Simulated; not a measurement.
Single-point calculation of Si6O (part 1 of 3)

Si6O (slab, 7 atoms in the cell), computed with DFT PBE, scalar-relativistic, plane waves, PAW, PAW set soft_1, spin-polarised.

The structure derives from an entry of the Crystallography Open Database. Figures and captions count atoms from 1; the log counts them from 0 in places.

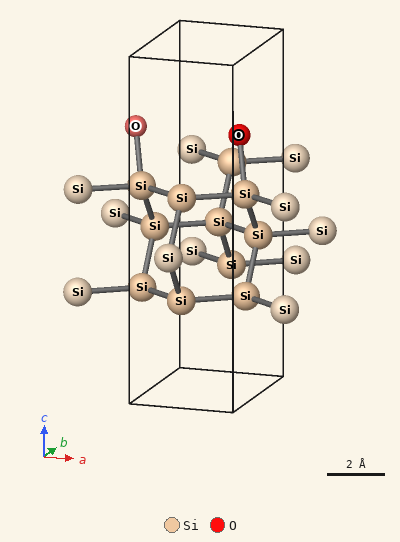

*The structure as given in the input (ball-and-stick view of the cell of the calculation, with the vacuum cut short, seen slightly off an axis; neighbours outside the cell are drawn fainter).*

## Input
```yaml
crystal:
  lattice:
    - [3.8675355481, 0.0, 0.0]
    - [0.0, 5.4695212251, 0.0]
    - [0.0, 0.0, 20.7238421839]
  atoms:
    - { symbol: Si, position: [0.5, 0.0, 0.1930144017] }
    - { symbol: Si, position: [0.0, 0.25, 0.1930144017] }
    - { symbol: Si, position: [0.0, 0.5024402177, 0.2841169889] }
    - { symbol: Si, position: [0.5, 0.7475597823, 0.2841169889] }
    - { symbol: Si, position: [0.5, 0.0098635002, 0.3727031945] }
    - { symbol: Si, position: [0.0, 0.2401364998, 0.3727031945] }
    - { symbol: O, position: [0.875, 0.3848635002, 0.4658326433], spin: 2.0 }
basis:
  ecutwfc: 420
kpoints:
  mp_grid: { grid: [7, 5, 1] }
hamiltonian:
  xc: pbe
  pseudopotentials: { kind: paw, paw: { folder: soft_1 } }
scf:
  occupations: { method: gaussian, width: 0.05 }
output:
  forces: true
  eigenvalues: true
  populations: true
  write_density: true
  write_potential: true
  elf: true
  volumetric_format: npy
magnetization:
  spin_polarized: true
efield:
  axis: 3
  dipole_correction: true
  ramp_width: 0.04
```

Run on 1 thread of Arm Neoverse V1, 24 GiB of memory available, shared host.

Launched with:
```bash
dft run input.yaml --threads 1 --pin off --max-ram 3072MiB --backend cpu --events-out ev --progress --plain --runs-dir out
```

## The program's output
```
Engine: dft, aarch64-unknown-linux-gnu
Pseudopotentials: kind: paw
Pseudopotential: Si, paw, valence charge 4, recommended cutoff 420 eV (normal), [file]
Pseudopotential: O, paw, valence charge 6, recommended cutoff 420 eV (normal), [file]
Functional definition: PBE
  parameter kappa = 0.804
  parameter beta = 0.06672455060314922
  exchange = pbe_x(kappa = kappa, mu = beta*pi^2/3)
  correlation = pbe_c(beta = beta)
Crystal: 7 atoms, lattice volume = 438.383 Å³
Basis set: ecut = 420 eV, 8587 PW (Γ), exchange–correlation on 54×80×288 points (8 copies of the dense FFT grid, shifted against one another)
Bands: 23, of which v1, the nominal top of the filled ones, is band 15 counted from 1 (14 counted from 0)
Symmetry: 1 space group operations
k-points: 18 of 35 (time reversal used)
Non-local potential: Si, projectors of the file, l = 0: 2, l = 1: 2, l = 2: 1
Non-local potential: O, projectors of the file, l = 0: 2, l = 1: 2, l = 2: 1
PAW form: soft (Blöchl's): semilocal exchange-correlation on the pseudo side does not see the compensation charge
PAW one-centre angular grid: Si, 110 points (default); XC on 64 Gauss nodes
PAW one-centre angular grid: O, 110 points (default); XC on 64 Gauss nodes
Initial density: superposition of atomic densities (neutral atoms: chi_scale 0, normalization atom)
Starting moments: Σ|m| = 2 μB on 1 of 7 sites
Initial wavefunctions: pseudopotential atomic-orbital guess
Functional: x = pbe(κ = 0.804, μ = 0.2195149727645171), c = pbe(β = 0.06672455060314922)
```

Time and hardware: the PBE single point behind this (7 atoms in its input) took 2.2 min on one thread of Arm Neoverse V1. The machine was shared with other jobs. The program was a development build.
